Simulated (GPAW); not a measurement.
# Core-hole calculation of the Be K edge in Be (Im-3m)

Aim: the near-edge shape at the Be K edge of Be (Im-3m), and what the core hole does to it.

Program: GPAW 26.7.0. Level of theory: X-ray absorption from dipole matrix elements to empty bands, plane-wave PAW LDA. Results are calculated unless marked as measured.

This is not the structure that Be takes at ambient pressure and room temperature (hexagonal, No. 194); it is a model or a phase of other conditions.

**1. Set-up**

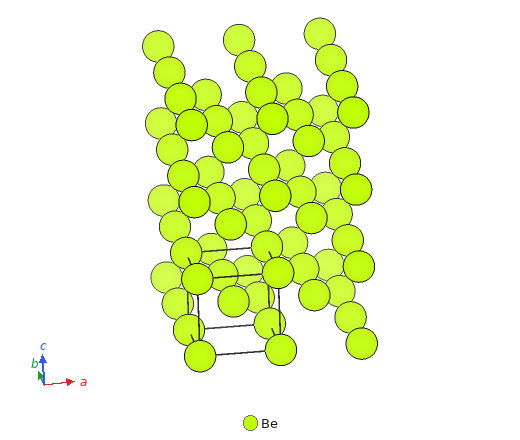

The cell as given, slightly off an axis (beryllium green). 2×3×3 cells are drawn. This picture shows the conventional cell, with its axes. Some periodic images of atoms are drawn too.

**2. The field without a hole**

A plain self-consistent run shows whether there is a gap, which decides the set-up of the core-hole run.

The input, scf.py:

```python
import numpy as np
from ase import Atoms
from ase.parallel import parprint, paropen
from gpaw import GPAW, PW, FermiDirac, Mixer, MixerDif, setup_paths
from gpaw.test import gen
setup_paths.insert(0, '.')
gen('Be', name='nch1s', xcname='LDA', corehole=(1, 0, 0), write_xml=True)
from gpaw.mpi import world
world.barrier()

atoms = Atoms('Be',
    cell=[[-1.25312095, 1.25312095, 1.25312095],
     [1.25312095, -1.25312095, 1.25312095],
     [1.25312095, 1.25312095, -1.25312095]],
    scaled_positions=[[0, 0, 0]],
    pbc=True)
atoms.calc = calc = GPAW(legacy_gpaw=True, mode=PW(430), xc='LDA', setups={0: 'nch1s'},
    kpts={'size': (14, 14, 14), 'gamma': True}, occupations=FermiDirac(0.05),
    charge=0, mixer=Mixer(0.1, 5, 50), maxiter=150,
    convergence={'density': 0.0001}, txt='scf.txt')
energy = atoms.get_potential_energy() + calc.get_reference_energy()
ef = calc.get_fermi_level()
out = dict(energy=energy, fermi=ef, forces=atoms.get_forces().tolist())
parprint(f'all-electron energy {energy:.4f} eV, Fermi level {ef:.4f} eV')
ev = np.array([[calc.get_eigenvalues(k, s) for k in range(len(calc.get_ibz_k_points()))] for s in range(calc.get_number_of_spins())])
out['homo'], out['lumo'], out['counts'] = ev[ev < ef].max(), ev[ev > ef].min(), sorted(set((ev < ef).sum((0, 2)).tolist()))
out['filled'] = (ev[:, 0] < ef).sum(1).tolist()
import json
with paropen('out.json', 'w') as f:
    json.dump(out, f)
```

Command:

```
$ OMP_NUM_THREADS=1 mpirun -n 4 gpaw python scf.py
```

Numbers of over 12 decimals in the logs are rounded to 6 here.

Output:

```text
Input parameters:
  convergence: {density: 0.0001}
  kpts: {gamma: True,
         size: (14, 14, 14)}
  maxiter: 150
  mixer: {backend: pulay,
          beta: 0.1,
          method: separate,
          nmaxold: 5,
          weight: 50}
  mode: {ecut: 430.0,
         name: pw}
  occupations: {fixmagmom: False,
                name: fermi-dirac,
                width: 0.05}
  setups: {0: nch1s}

Initialize ...

[... PAW data sets ...]

Reference energy: -393.188449  # eV

Spin-paired calculation

[... convergence settings ...]
Symmetries present (total): 48
  [... symmetry matrices ...]

2744 k-points: 14 x 14 x 14 Monkhorst-Pack grid + [1/28,1/28,1/28]
104 k-points in the irreducible part of the Brillouin zone
       k-points in crystal coordinates                weights
   0:     0.00000000    0.00000000    0.00000000          1/2744
   1:     0.07142857    0.00000000    0.00000000         12/2744
   2:     0.07142857    0.07142857   -0.07142857          6/2744
   3:     0.14285714    0.00000000   -0.07142857         24/2744
   4:     0.14285714    0.00000000    0.00000000         12/2744
   5:     0.14285714    0.07142857   -0.07142857         24/2744
   6:     0.14285714    0.14285714   -0.14285714          6/2744
   7:     0.21428571   -0.07142857   -0.07142857          8/2744
   8:     0.21428571    0.00000000   -0.07142857         48/2744
   9:     0.21428571    0.00000000    0.00000000         12/2744
          ...
 103:     0.50000000    0.50000000    0.50000000          1/2744

Wave functions: Plane wave expansion
  Cutoff energy: 430.000 eV
  Number of coefficients (min, max): 141, 164
  Pulay-stress correction: 0.000000 eV/Ang^3 (de/decut=0.000000)
  Using FFTW library
  Wavefunction extrapolation:
    Improved wavefunction reuse through dual PAW basis

Occupation numbers: Fermi-Dirac:
  width: 0.0500  # eV

Eigensolver
   Davidson(niter=2)

Densities:
  Coarse grid: 12*12*12 grid
  Fine grid: 24*24*24 grid
  Total Charge: 0.000000

Density mixing:
  Method: separate
  Backend: pulay
  Linear mixing parameter: 0.1
  old densities: 5
  Width of damping distribution: 1.1
  Damping of long wavelength oscillations: 50

[... Hamiltonian set-up ...]
Number of atoms: 1
Number of atomic orbitals: 4
Number of bands in calculation: 4
Number of valence electrons: 2
Bands to converge: occupied

... initialized

Initializing position-dependent things.

Density initialized from atomic densities
Creating initial wave functions:
  4 bands from LCAO basis set

       Be

Atomic positions and initial magnetic moments

Positions:
   0 Be     0.000000    0.000000    0.000000    ( 0.0000,  0.0000,  0.0000)

Unit cell:
           periodic     x           y           z      points  spacing
  1. axis:    yes   -1.253121    1.253121    1.253121    12     0.1477
  2. axis:    yes    1.253121   -1.253121    1.253121    12     0.1477
  3. axis:    yes    1.253121    1.253121   -1.253121    12     0.1477

  Lengths:   2.170469   2.170469   2.170469
  Angles:  109.471221 109.471221 109.471221

Effective grid spacing dv^(1/3) = 0.1658

iter:   1    -4.108042
iter:   2    -4.111759   -2.58  -1.68
iter:   3    -4.123603   -3.12  -1.71
iter:   4    -4.124700   -4.70  -2.31
iter:   5    -4.124700   -6.29  -3.05
iter:   6    -4.124699c  -7.19  -3.31
iter:   7    -4.124699c  -9.36c -4.56c

Converged after 7 iterations.

Dipole moment: (0.000000, -0.000000, 0.000000) |e|*Ang

Energy contributions relative to reference atoms: (reference = -393.188449)

Kinetic:         +2.901053
Potential:       -1.068498
External:        +0.000000
XC:              -5.959097
Entropy (-ST):   -0.000417
Local:           +0.002052
SIC:             +0.000000
--------------------------
Free energy:     -4.124907
Extrapolated:    -4.124699

Showing only first 2 kpts
 Kpt  Band  Eigenvalues  Occupancy
  0     0     -3.91667    2.00000
  0     1     27.16254    0.00000
  0     2     27.16254    0.00000

  1     0     -3.74094    2.00000
  1     1     26.31820    0.00000
  1     2     26.49399    0.00000

Fermi level: 8.27695

No gap
No difference between direct/indirect transitions

Forces in eV/Ang:
  0 Be   -0.00000    0.00000    0.00000
Scalar-relativistic atomic LDA calculation for Be (Beryllium, Z=4)
Core hole in 1s state (1s occupation: 2.0)
300 radial gridpoints.
|------------------------------------------------|
|------------------------------------------------|
[... the atom generator's iteration count ...]

Energy contributions:
-------------------------
Kinetic:      +14.316614
XC:            -2.514724
Potential:    -26.251299
-------------------------
Total:        -14.449409

state      eigenvalue         ekin         rmax
-----------------------------------------------
1s^2.0 :    -3.856640     6.590816        0.269
2s^2.0 :    -0.205785     0.567491        2.042
2p^0.0 :    -0.077135     0.368156        2.282
-----------------------------------------------
(units: Bohr and Hartree)

Generating PAW setup
Kinetic energy of the core from tauc = 13.184401
Cutoffs:
rc(s)=1.500
rc(p)=1.500
rc(d)=1.500
rc(vbar)=1.350
rc(comp)=1.500
rc(nct)=1.500

Kinetic energy of the core states: 13.181632
Charge: 0.0
Core electrons: 2.0
Valence electrons: 2.0
Pseudo-core charge: 0.147398
Shape function alpha=4.444
Pseudo-electron charge 2.143853
state    eigenvalue         norm
--------------------------------
2s(2) :    -0.205785     0.998227
*s    :     0.794215
2p(0) :    -0.077135     0.989984
*p    :     0.922865
*d    :     0.000000
--------------------------------

Diagonalizing with gridspacing h=0.050

state   all-electron     PAW
-------------------------------
2s:      -0.205785    -0.205855
2p:      -0.077135    -0.077225
*d:                    0.040062
*f:                    0.071942
-------------------------------
all-electron energy -397.3131 eV, Fermi level 8.2770 eV
```

Elapsed: 3.1 s, on 4 MPI ranks of Arm Neoverse V1, shared host; peak memory 0.15 GiB.

The mesh shows no gap, so the system is treated as a metal and the core electron is put at the Fermi level (neutral cell).

**3. Spectrum without a core hole, Be atom 1**

Without a hole the spectrum is the empty density of states of the right symmetry on the absorber, weighted by matrix elements. It needs only the small cell and serves as the baseline. The data set with a hole of occupation 0 only carries the core orbital.

The absorber has 8 Be at 2.17 Å and 6 Be at 2.51 Å (cube and octahedron, as in bcc, site symmetry m-3m).

The input, xas.py:

```python
import numpy as np
from ase import Atoms
from ase.parallel import parprint, paropen
from gpaw import GPAW, PW, FermiDirac, Mixer, MixerDif, setup_paths
from gpaw.test import gen
setup_paths.insert(0, '.')
gen('Be', name='nch1s', xcname='LDA', corehole=(1, 0, 0), write_xml=True)
from gpaw.mpi import world
world.barrier()

atoms = Atoms('Be',
    cell=[[-1.25312095, 1.25312095, 1.25312095],
     [1.25312095, -1.25312095, 1.25312095],
     [1.25312095, 1.25312095, -1.25312095]],
    scaled_positions=[[0, 0, 0]],
    pbc=True)
atoms.calc = calc = GPAW(legacy_gpaw=True, mode=PW(430), xc='LDA', setups={0: 'nch1s'},
    kpts={'size': (19, 19, 19), 'gamma': True}, occupations=FermiDirac(0.1),
    charge=0, mixer=Mixer(0.1, 5, 50), maxiter=150,
    convergence={'density': 0.0001}, txt='scf.txt')
energy = atoms.get_potential_energy() + calc.get_reference_energy()
ef = calc.get_fermi_level()
out = dict(energy=energy, fermi=ef, forces=atoms.get_forces().tolist())
parprint(f'all-electron energy {energy:.4f} eV, Fermi level {ef:.4f} eV')
ev = np.array([[calc.get_eigenvalues(k, s) for k in range(len(calc.get_ibz_k_points()))] for s in range(calc.get_number_of_spins())])
out['homo'], out['lumo'], out['counts'] = ev[ev < ef].max(), ev[ev > ef].min(), sorted(set((ev < ef).sum((0, 2)).tolist()))
out['filled'] = (ev[:, 0] < ef).sum(1).tolist()

from ase.units import Ha
from gpaw.xas import dipole_matrix_elements
nb = int(calc.get_number_of_electrons() / 2) + 8
top = nb
nscf = calc.fixed_density(kpts={'size': (17, 17, 17), 'gamma': True},
    convergence={'eigenstates': 1.0}, txt='nscf.txt')
nscf.diagonalize_full_hamiltonian(nbands=nb)
cell = atoms.cell.array
ops = [cell.T @ U.T @ np.linalg.inv(cell.T) for U in nscf.wfs.kd.symmetry.op_scc]
E = np.arange(-25, 34, 0.1)
fwhm = np.interp(E, [4, 25], [0.9, 3.5])
Y, X, zero, highest = 0, 0, 1e9, 1e9
for spin in range(nscf.get_number_of_spins()):
    wfs = nscf.wfs
    A = dipole_matrix_elements(wfs.setups[0])
    eps = np.zeros((wfs.kd.nibzkpts, nb))
    d = np.zeros((3, A.shape[1], wfs.kd.nibzkpts, nb), complex)
    for kpt in wfs.kpt_u:
        if kpt.s == spin and 0 in kpt.P_ani:
            eps[kpt.k] = kpt.eps_n * Ha
            d[:, :, kpt.k] = (kpt.weight * wfs.nspins / 2) ** 0.5 * np.inner(A, kpt.P_ani[0])
    world.sum(eps)
    world.sum(d)
    T = np.einsum('amkn,bmkn->abkn', d, d.conj()).real
    T = sum(np.einsum('ai,ijkn,bj->abkn', R, T, R) for R in ops) / len(ops)
    empty = eps > ef
    zero, highest = min(zero, eps[empty].min()), min(highest, eps[:, top - 1].min())
    lines = [(eps, T, empty)] if spin == 0 else lines + [(eps, T, empty)]
for eps, T, empty in lines:
    f = np.einsum('aakn->akn', T).reshape(3, -1)
    x = eps.ravel() - zero
    w = np.interp(x, E, fwhm) / 2.35482
    g = np.exp(-0.5 * ((E[:, None] - x) / w) ** 2) / (w * (2 * np.pi) ** 0.5)
    Y = Y + (f * empty.ravel()) @ g.T
    X = X + (f * ~empty.ravel()) @ g.T
out.update(E=E.round(2).tolist(), xas=Y.tolist(), xes=X.tolist(), zero=zero, valid=highest - zero, nk=len(eps), nb=nb)
for i in range(0, len(E), 10):
    parprint(f'{E[i]:7.2f}', *(f'{v:10.3e}' for v in Y[:, i]))
import json
with paropen('out.json', 'w') as f:
    json.dump(out, f)
```

Command:

```
$ OMP_NUM_THREADS=1 mpirun -n 4 gpaw python xas.py
```

Output:

```text
Input parameters:
  convergence: {density: 0.0001}
  kpts: {gamma: True,
         size: (19, 19, 19)}
  maxiter: 150
  mixer: {backend: pulay,
          beta: 0.1,
          method: separate,
          nmaxold: 5,
          weight: 50}
  mode: {ecut: 430.0,
         name: pw}
  occupations: {fixmagmom: False,
                name: fermi-dirac,
                width: 0.1}
  setups: {0: nch1s}

Initialize ...

[...]
*p    :     0.922865
*d    :     0.000000
--------------------------------

Diagonalizing with gridspacing h=0.050

state   all-electron     PAW
-------------------------------
2s:      -0.205785    -0.205855
2p:      -0.077135    -0.077225
*d:                    0.040062
*f:                    0.071942
-------------------------------
all-electron energy -397.3080 eV, Fermi level 8.2519 eV
[...]
32.00  6.539e-04  6.539e-04  6.539e-04
  33.00  6.043e-04  6.043e-04  6.043e-04
[key lines of the parts left out:]
Converged after 7 iterations.
Dipole moment: (0.000000, -0.000000, 0.000000) |e|*Ang
Free energy:     -4.121885
Fermi level: 8.25191
```

Run time: 5.4 s. Hardware: 4 MPI ranks; peak memory 0.17 GiB.

The Be K spectrum, Be atom 1, no core hole (energy from the lowest empty level; intensity scaled to a mean of 1 over the first 20 eV):

```
E (eV)  intensity
  -2.0       0.00
  -0.5       0.07
   1.0       0.61
   2.5       0.58
   4.0       0.63
   5.5       0.79
   7.0       0.86
   8.5       0.90
  10.0       1.09
  11.5       1.36
  13.0       1.31
  14.5       1.56
  16.0       1.77
  17.5       1.11
  19.0       0.48
  20.5       0.27
  22.0       0.28
  23.5       0.37
  25.0       0.54
  26.5       0.64
  28.0       0.62
  29.5       0.57
```

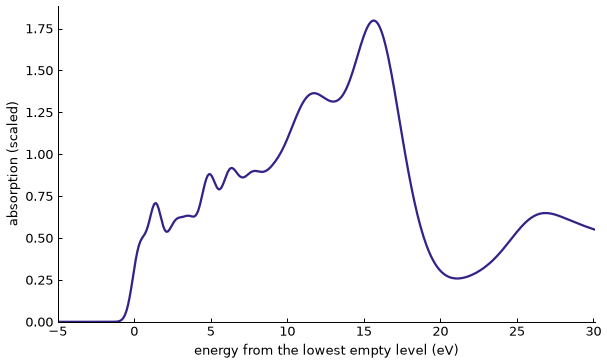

The Be K edge, Be atom 1, no core hole: main maxima at 6.4, 11.7 and 15.6 eV.

Main maxima below 24 eV (height): 1.4 eV (0.71), 4.9 eV (0.88), 6.4 eV (0.92), 11.7 eV (1.36) and 15.6 eV (1.80). A K edge sees empty p states on the absorber.

The same matrix elements for filled bands give the Be K emission of Be atom 1 (ground-state approximation; energy from the lowest empty level, largest value 1):

```
E (eV)  emission
 -24.0      0.00
 -22.5      0.00
 -21.0      0.00
 -19.5      0.00
 -18.0      0.00
 -16.5      0.00
 -15.0      0.00
 -13.5      0.00
 -12.0      0.01
 -10.5      0.09
  -9.0      0.23
  -7.5      0.40
  -6.0      0.70
  -4.5      0.98
  -3.0      0.72
  -1.5      0.39
   0.0      0.18
   1.5      0.00
   3.0      0.00
```

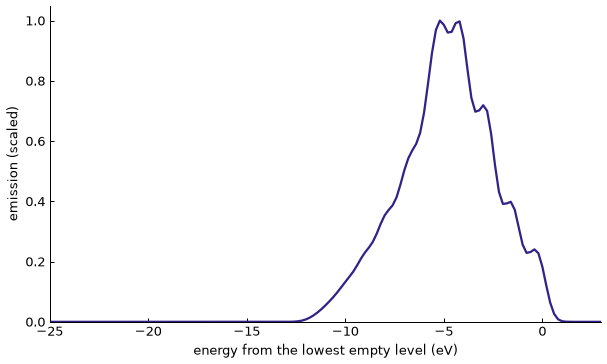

X-ray emission from the filled bands.

Emission maxima: -5.2 eV (1.00).

**4. Supercell without a hole, the energy reference**

The photon energy needs a difference of total energies, so the cell and mesh of the coming hole run are first run without a hole.

Changes to scf.py since step 2:

```diff
@@ -10,10 +10,36 @@
 
-atoms = Atoms('Be',
-    cell=[[-1.25312095, 1.25312095, 1.25312095],
-     [1.25312095, -1.25312095, 1.25312095],
-     [1.25312095, 1.25312095, -1.25312095]],
-    scaled_positions=[[0, 0, 0]],
+atoms = Atoms('Be27',
+    cell=[[-3.75936285, 3.75936285, 3.75936285],
+     [3.75936285, -3.75936285, 3.75936285],
+     [3.75936285, 3.75936285, -3.75936285]],
+    scaled_positions=[[0, 0, 0],
+     [0, 0, 0.33333333],
+     [0, 0.33333333, 0],
+     [0.33333333, 0, 0],
+     [0, 0, 0.66666667],
+     [0, 0.33333333, 0.33333333],
+     [0, 0.66666667, 0],
+     [0.33333333, 0, 0.33333333],
+     [0.33333333, 0.33333333, 0],
+     [0.66666667, 0, 0],
+     [0, 0.33333333, 0.66666667],
+     [0, 0.66666667, 0.33333333],
+     [0.33333333, 0, 0.66666667],
+     [0.33333333, 0.33333333, 0.33333333],
+     [0.33333333, 0.66666667, 0],
+     [0.66666667, 0, 0.33333333],
+     [0.66666667, 0.33333333, 0],
+     [0, 0.66666667, 0.66666667],
+     [0.33333333, 0.33333333, 0.66666667],
+     [0.33333333, 0.66666667, 0.33333333],
+     [0.66666667, 0, 0.66666667],
+     [0.66666667, 0.33333333, 0.33333333],
+     [0.66666667, 0.66666667, 0],
+     [0.33333333, 0.66666667, 0.66666667],
+     [0.66666667, 0.33333333, 0.66666667],
+     [0.66666667, 0.66666667, 0.33333333],
+     [0.66666667, 0.66666667, 0.66666667]],
     pbc=True)
 atoms.calc = calc = GPAW(legacy_gpaw=True, mode=PW(430), xc='LDA', setups={0: 'nch1s'},
-    kpts={'size': (14, 14, 14), 'gamma': True}, occupations=FermiDirac(0.05),
+    kpts={'size': (5, 5, 5), 'gamma': True}, occupations=FermiDirac(0.1),
     charge=0, mixer=Mixer(0.1, 5, 50), maxiter=150,
```

Command:

```
$ OMP_NUM_THREADS=1 mpirun -n 4 gpaw python scf.py
```

Output:

```text
Input parameters:
  convergence: {density: 0.0001}
  kpts: {gamma: True,
         size: (5, 5, 5)}
  maxiter: 150
  mixer: {backend: pulay,
          beta: 0.1,
          method: separate,
          nmaxold: 5,
          weight: 50}
  mode: {ecut: 430.0,
         name: pw}
  occupations: {fixmagmom: False,
                name: fermi-dirac,
                width: 0.1}
  setups: {0: nch1s}

Initialize ...

[...]
--------------------------------
2s(2) :    -0.205785     0.998227
*s    :     0.794215
2p(0) :    -0.077135     0.989984
*p    :     0.922865
*d    :     0.000000
--------------------------------

Diagonalizing with gridspacing h=0.050

state   all-electron     PAW
-------------------------------
2s:      -0.205785    -0.205855
2p:      -0.077135    -0.077225
*d:                    0.040062
*f:                    0.071942
-------------------------------
all-electron energy -10726.4409 eV, Fermi level 8.1284 eV
[key lines of the parts left out:]
Converged after 9 iterations.
Dipole moment: (-0.000000, 0.000000, 0.000000) |e|*Ang
Free energy:   -110.410154
Fermi level: 8.12835
```

It took 11 s on 4 MPI ranks; peak memory 0.26 GiB; 44 s of CPU time.

Reference energy: -10726.441 eV with the cores included.

[end of part 1 of 3]

[Banner, clock and machine lines of the logs are left out without a mark of their own.]

[Logs are printed without paths, hosts, clocks, repeated set-up lines and the standing remarks that a program may print on its own settings, such as how far it seeks lower states.]

[Hosts, paths, dates, database ids (printed as entryN), source tags and the programs' standing remarks are cut or masked in the printed files.]

[Lists of maxima count a maximum above −3 eV only where it reaches 4 % of the highest in the window and stands out from its surroundings by 2 % of it (1.5 % where it reaches 55 %); shoulders and weaker maxima are passed over, and of the rest the first, up to two pre-edge ones and the few strongest are named.]
